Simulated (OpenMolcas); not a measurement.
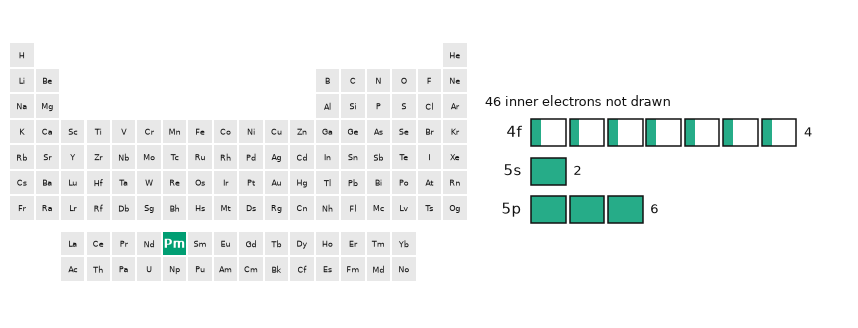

Left, the place of promethium in the periodic table; right, the outer shells of the leading configuration of the lowest level: a box for each of the 2l + 1 orbitals, shaded by the share of the shell that is filled, with the electron count at the right.

# Pm³⁺: multiconfigurational calculation (part 1 of 2)

- system: Pm³⁺, among 6 point charges of −1 e at 2.57 Å, octahedron (Oh), whose field is part of the energies.
- method: state-averaged CASSCF, active space 4 electrons in the shell 4f, basis ANO-RCC-VDZP, DKH2 scalar Hamiltonian, spin-orbit coupling by RASSI with atomic mean-field integrals (OpenMolcas)

Input:
```
&GATEWAY
Coord
1

Pm 0.0 0.0 0.0
Basis=ANO-RCC-VDZP
Group=XYZ
NoMove
AngMom=0.0 0.0 0.0
AMFI
XField
3 Angstrom 0
2.570000 0.000000 0.000000 -1.000000
0.000000 2.570000 0.000000 -1.000000
0.000000 0.000000 2.570000 -1.000000
&SEWARD
&RASSCF
FileOrb=start.orb
Symmetry=1
Spin=5
nActEl=4 0 0
Inactive=15 12
Ras2=0 7
CIRoot=35 35 1
SDav=35
CIMx=300
Iter=120 100
PrWF=0.3
OrbListing=Nothing
MaxOrb=0
>>> COPY $Project.JobIph JOB001
&RASSCF
FileOrb=start.orb
Symmetry=1
Spin=3
nActEl=4 0 0
Inactive=15 12
Ras2=0 7
CIRoot=162 162 1
SDav=210
CIMx=300
Iter=120 100
PrWF=0.3
OrbListing=Nothing
MaxOrb=0
CIOnly
>>> COPY $Project.JobIph JOB002
&RASSCF
FileOrb=start.orb
Symmetry=1
Spin=1
nActEl=4 0 0
Inactive=15 12
Ras2=0 7
CIRoot=162 162 1
SDav=196
CIMx=300
Iter=120 100
PrWF=0.3
OrbListing=Nothing
MaxOrb=0
CIOnly
>>> COPY $Project.JobIph JOB003
&RASSI
NrOfJobIphs=3 32 106 31
1 2 3 4 5 6 7 8 9 10 11 12 13 14 15 16 17 18 19 20 21 22 23 24 25 26 27
28 29 30 31 32
1 2 3 4 5 6 7 8 9 10 11 12 13 14 15 16 17 18 19 20 21 22 23 24 25 26 27
28 29 30 31 32 33 34 35 36 37 38 39 40 41 42 43 44 45 46 47 48 49 50 51
52 53 54 55 56 57 58 59 60 61 62 63 64 65 66 67 68 69 70 71 72 73 74 75
76 77 78 79 80 81 82 83 84 85 86 87 88 89 90 91 92 93 94 95 96 97 98 99
100 101 102 103 104 105 106
1 2 3 4 5 6 7 8 9 10 11 12 13 14 15 16 17 18 19 20 21 22 23 24 25 26 27
28 29 30 31
IphNames
JOB001
JOB002
JOB003
EJob
SpinOrbit
DIPRint=1.0
SOCoupling=1000.0
Subsets=2
Property=9
'ANGMOM' 1 'ANGMOM' 2 'ANGMOM' 3 'MLTPL  1' 1 'MLTPL  1' 2 'MLTPL  1' 3
'AMFI' 1 'AMFI' 2 'AMFI' 3
SOProperty=3
'ANGMOM' 1 'ANGMOM' 2 'ANGMOM' 3
```

The file start.orb holds starting orbitals from an earlier step. A driver script formed the levels outside the program, from RASSI's spin-orbit matrix and the active-space energies, averaged over the components of each term or state.

Command:
```bash
OMP_NUM_THREADS=1 MOLCAS_MEM=2252 MOLCAS_PROJECT=a pymolcas a.inp > a.log  # once for each step of the input, in one work folder
```

Output (extracts):
```
--- SEWARD ---
Basis set label: PM.ANO-RCC...7S6P4D2F1G.

      Electronic valence basis set:
      ------------------
      Associated Effective Charge  61.000000 au
      Associated Actual Charge     61.000000 au
      Nuclear Model: Point charge

      Shell  nPrim  nBasis  Cartesian Spherical Contaminant
         s      25       7        X
         p      22       6        X
         d      15       4                 X
         f      11       2                 X
         g       4       1                 X
                  Relativistic Douglas-Kroll-Hess integrals:
                    - DKH order of Hamiltonian: 2
                    - DKH order of Properties : 0
                  Atomic mean-field integrals
--- RASSCF ---
Wave function specifications:
      -----------------------------

      Number of closed shell electrons          54
      Number of electrons in active shells       4
      Max number of holes in RAS1 space          0
      Max nr of electrons in RAS3 space          0
      Number of inactive orbitals               27
      Number of active orbitals                  7
      Number of secondary orbitals              34
      Spin quantum number                      2.0
      State symmetry                             1
Orbital specifications:
      -----------------------

      Symmetry species                           1   2
                                                ag  au
      Frozen orbitals                            0   0
      Inactive orbitals                         15  12
      Active orbitals                            0   7
      RAS1 orbitals                              0   0
      RAS2 orbitals                              0   7
      RAS3 orbitals                              0   0
      Secondary orbitals                        21  13
      Deleted orbitals                           0   0
      Number of basis functions                 36  32
      Number of CSFs                            35
      Number of root(s) required                35
      Iter CI   SX   CI       RASSCF       Energy    max ROT     max BLB   max BLB  Level Ln srch  Step   QN
          iter iter root      energy       change     param      element    value   shift minimum  type update
 Nr of preliminary CI iterations:   1
      Total energies have been shifted. Add               -10000.00 au
        1   1    7    0   -14.39048542    0.00E+00  -1.06E-01*  10  23 2 -2.85E-01*  0.02   0.00    SX    NO
        2   1    7    0   -14.50185032   -1.11E-01*  6.54E-02   13  21 1 -1.31E-01*  0.43   0.00    SX    NO
        3   1    7    0   -14.52878250   -2.69E-02* -2.79E-02   14  22 1  5.81E-02*  0.24   0.00    SX    NO
        4   1    7    0   -14.53318868   -4.41E-03* -1.61E-02   10  18 1 -3.00E-02*  0.33   0.00    SX    NO
        5   1    7    0   -14.53456932   -1.38E-03*  5.17E-03   12  20 1  1.59E-02*  0.28   0.66    QN   YES
        6   1    5    0   -14.53505402   -4.85E-04* -3.09E-04   12  20 1  3.98E-04*  0.30   1.02    QN   YES
        7   1    5    0   -14.53505432   -3.03E-07* -1.45E-04   12  22 2  7.92E-05   0.30   0.93    QN   YES
        8   1    5    0   -14.53505436   -3.50E-08* -2.22E-05    8  24 2 -3.80E-05   0.30   0.89    QN   YES
        9   1    4    0   -14.53505436   -2.87E-09  -4.45E-06   12  16 2  7.21E-06   0.30   1.15    QN   YES
      Convergence after  9 iterations
       10   1    4    0   -14.53505436   -1.49E-10  -4.45E-06   12  16 2  1.97E-06   0.30   1.15    QN   YES
      Natural orbitals and occupation numbers for root  1
      sym 2:   0.500270   0.795737   0.500270   0.567818   0.500270   0.567818   0.567818
      Natural orbitals and occupation numbers for root  2
      sym 2:   0.216129   0.809644   0.544616   0.419480   0.495949   0.623835   0.890348
      Natural orbitals and occupation numbers for root  3
      sym 2:   0.546453   0.656437   0.240874   0.888409   0.396381   0.798513   0.472933
::    RASSCF root number  1 Total energy: -10014.60458367
::    RASSCF root number  2 Total energy: -10014.60450368
::    RASSCF root number  3 Total energy: -10014.60450368
::    RASSCF root number  4 Total energy: -10014.60450368
::    RASSCF root number  5 Total energy: -10014.60443916
::    RASSCF root number  6 Total energy: -10014.60443916
::    RASSCF root number  7 Total energy: -10014.60443916
::    RASSCF root number  8 Total energy: -10014.60396222
::    RASSCF root number  9 Total energy: -10014.60395521
::    RASSCF root number 10 Total energy: -10014.60395521
::    RASSCF root number 11 Total energy: -10014.60395521
::    RASSCF root number 12 Total energy: -10014.60395214
::    RASSCF root number 13 Total energy: -10014.60395214
::    RASSCF root number 14 Total energy: -10014.53560857
::    RASSCF root number 15 Total energy: -10014.53517701
::    RASSCF root number 16 Total energy: -10014.53517701
::    RASSCF root number 17 Total energy: -10014.53517701
::    RASSCF root number 18 Total energy: -10014.53507305
::    RASSCF root number 19 Total energy: -10014.53474677
::    RASSCF root number 20 Total energy: -10014.53474677
::    RASSCF root number 21 Total energy: -10014.53474677
::    RASSCF root number 22 Total energy: -10014.49622091
::    RASSCF root number 23 Total energy: -10014.49584947
::    RASSCF root number 24 Total energy: -10014.49584947
::    RASSCF root number 25 Total energy: -10014.49584947
::    RASSCF root number 26 Total energy: -10014.49557279
::    RASSCF root number 27 Total energy: -10014.49557279
::    RASSCF root number 28 Total energy: -10014.49490791
::    RASSCF root number 29 Total energy: -10014.49490791
::    RASSCF root number 30 Total energy: -10014.49490791
--- RASSCF ---
Wave function specifications:
      -----------------------------

      Number of closed shell electrons          54
      Number of electrons in active shells       4
      Max number of holes in RAS1 space          0
      Max nr of electrons in RAS3 space          0
      Number of inactive orbitals               27
      Number of active orbitals                  7
      Number of secondary orbitals              34
      Spin quantum number                      1.0
      State symmetry                             1
Orbital specifications:
      -----------------------

      Symmetry species                           1   2
                                                ag  au
      Frozen orbitals                            0   0
      Inactive orbitals                         15  12
      Active orbitals                            0   7
      RAS1 orbitals                              0   0
      RAS2 orbitals                              0   7
      RAS3 orbitals                              0   0
      Secondary orbitals                        21  13
      Deleted orbitals                           0   0
      Number of basis functions                 36  32
      Number of CSFs                           210
      Number of root(s) required               162
      Iter CI   SX   CI       RASSCF       Energy    max ROT     max BLB   max BLB  Level Ln srch  Step   QN
          iter iter root      energy       change     param      element    value   shift minimum  type update
 Nr of preliminary CI iterations:   1
        1   1    0    0-10014.44088219    0.00E+00   0.00E+00   13  26 2 -7.35E-03*  0.00   0.00    SX    NO
      Natural orbitals and occupation numbers for root  1
      sym 2:   0.548042   0.581220   0.568275   0.554705   0.559015   0.595488   0.593255
      Natural orbitals and occupation numbers for root  2
      sym 2:   0.584116   0.581222   0.549131   0.565308   0.588435   0.572539   0.559248
      Natural orbitals and occupation numbers for root  3
      sym 2:   0.589378   0.581225   0.572354   0.566336   0.584542   0.557631   0.548535
::    RASSCF root number  1 Total energy: -10014.52176504
::    RASSCF root number  2 Total energy: -10014.52176504
::    RASSCF root number  3 Total energy: -10014.52176504
::    RASSCF root number  4 Total energy: -10014.52175183
::    RASSCF root number  5 Total energy: -10014.52175183
::    RASSCF root number  6 Total energy: -10014.52175183
::    RASSCF root number  7 Total energy: -10014.52166975
::    RASSCF root number  8 Total energy: -10014.52163557
::    RASSCF root number  9 Total energy: -10014.52163557
::    RASSCF root number 10 Total energy: -10014.52163557
::    RASSCF root number 11 Total energy: -10014.52161886
::    RASSCF root number 12 Total energy: -10014.52161886
::    RASSCF root number 13 Total energy: -10014.52159657
::    RASSCF root number 14 Total energy: -10014.52159657
::    RASSCF root number 15 Total energy: -10014.52159657
::    RASSCF root number 16 Total energy: -10014.49913051
::    RASSCF root number 17 Total energy: -10014.49913051
::    RASSCF root number 18 Total energy: -10014.49913051
::    RASSCF root number 19 Total energy: -10014.49903492
::    RASSCF root number 20 Total energy: -10014.49903492
::    RASSCF root number 21 Total energy: -10014.49842692
::    RASSCF root number 22 Total energy: -10014.49842692
::    RASSCF root number 23 Total energy: -10014.49842692
::    RASSCF root number 24 Total energy: -10014.49822363
::    RASSCF root number 25 Total energy: -10014.49822363
::    RASSCF root number 26 Total energy: -10014.49822363
::    RASSCF root number 27 Total energy: -10014.49029089
::    RASSCF root number 28 Total energy: -10014.49029089
::    RASSCF root number 29 Total energy: -10014.49029089
::    RASSCF root number 30 Total energy: -10014.49001929
--- RASSCF ---
Wave function specifications:
      -----------------------------

      Number of closed shell electrons          54
      Number of electrons in active shells       4
      Max number of holes in RAS1 space          0
      Max nr of electrons in RAS3 space          0
      Number of inactive orbitals               27
      Number of active orbitals                  7
      Number of secondary orbitals              34
      Spin quantum number                      0.0
      State symmetry                             1
Orbital specifications:
      -----------------------

      Symmetry species                           1   2
                                                ag  au
      Frozen orbitals                            0   0
      Inactive orbitals                         15  12
      Active orbitals                            0   7
      RAS1 orbitals                              0   0
      RAS2 orbitals                              0   7
      RAS3 orbitals                              0   0
      Secondary orbitals                        21  13
      Deleted orbitals                           0   0
      Number of basis functions                 36  32
      Number of CSFs                           196
      Number of root(s) required               162
      Iter CI   SX   CI       RASSCF       Energy    max ROT     max BLB   max BLB  Level Ln srch  Step   QN
          iter iter root      energy       change     param      element    value   shift minimum  type update
 Nr of preliminary CI iterations:   1
        1   1    0    0-10014.37106445    0.00E+00   0.00E+00   13  26 2 -1.27E-02*  0.00   0.00    SX    NO
      Natural orbitals and occupation numbers for root  1
      sym 2:   0.713381   0.359728   0.332202   0.678497   0.340219   0.877395   0.698578
      Natural orbitals and occupation numbers for root  2
      sym 2:   0.827959   0.332202   0.544130   0.258374   0.838933   0.630932   0.567468
      Natural orbitals and occupation numbers for root  3
      sym 2:   0.825775   0.223471   0.699389   0.548823   0.524595   0.842685   0.335261
::    RASSCF root number  1 Total energy: -10014.47126560
::    RASSCF root number  2 Total energy: -10014.47126560
::    RASSCF root number  3 Total energy: -10014.47126176
::    RASSCF root number  4 Total energy: -10014.47126176
::    RASSCF root number  5 Total energy: -10014.47126176
::    RASSCF root number  6 Total energy: -10014.47125448
::    RASSCF root number  7 Total energy: -10014.47125448
::    RASSCF root number  8 Total energy: -10014.47125448
::    RASSCF root number  9 Total energy: -10014.47117018
::    RASSCF root number 10 Total energy: -10014.47117018
::    RASSCF root number 11 Total energy: -10014.47116497
::    RASSCF root number 12 Total energy: -10014.47116497
::    RASSCF root number 13 Total energy: -10014.47116497
::    RASSCF root number 14 Total energy: -10014.47116113
::    RASSCF root number 15 Total energy: -10014.47114467
::    RASSCF root number 16 Total energy: -10014.47114467
::    RASSCF root number 17 Total energy: -10014.47114467
::    RASSCF root number 18 Total energy: -10014.45627062
::    RASSCF root number 19 Total energy: -10014.45627062
::    RASSCF root number 20 Total energy: -10014.45610128
::    RASSCF root number 21 Total energy: -10014.45610128
::    RASSCF root number 22 Total energy: -10014.45610128
::    RASSCF root number 23 Total energy: -10014.44539357
::    RASSCF root number 24 Total energy: -10014.44539357
::    RASSCF root number 25 Total energy: -10014.44539357
::    RASSCF root number 26 Total energy: -10014.44446176
::    RASSCF root number 27 Total energy: -10014.44446176
::    RASSCF root number 28 Total energy: -10014.44412252
::    RASSCF root number 29 Total energy: -10014.44412252
::    RASSCF root number 30 Total energy: -10014.44412252
```

(Continued in part 2.) Outcome of the run: converged.

Timing: the OpenMolcas run behind this needed 66 s on one thread of Arm Neoverse V1. The host was shared with other jobs.
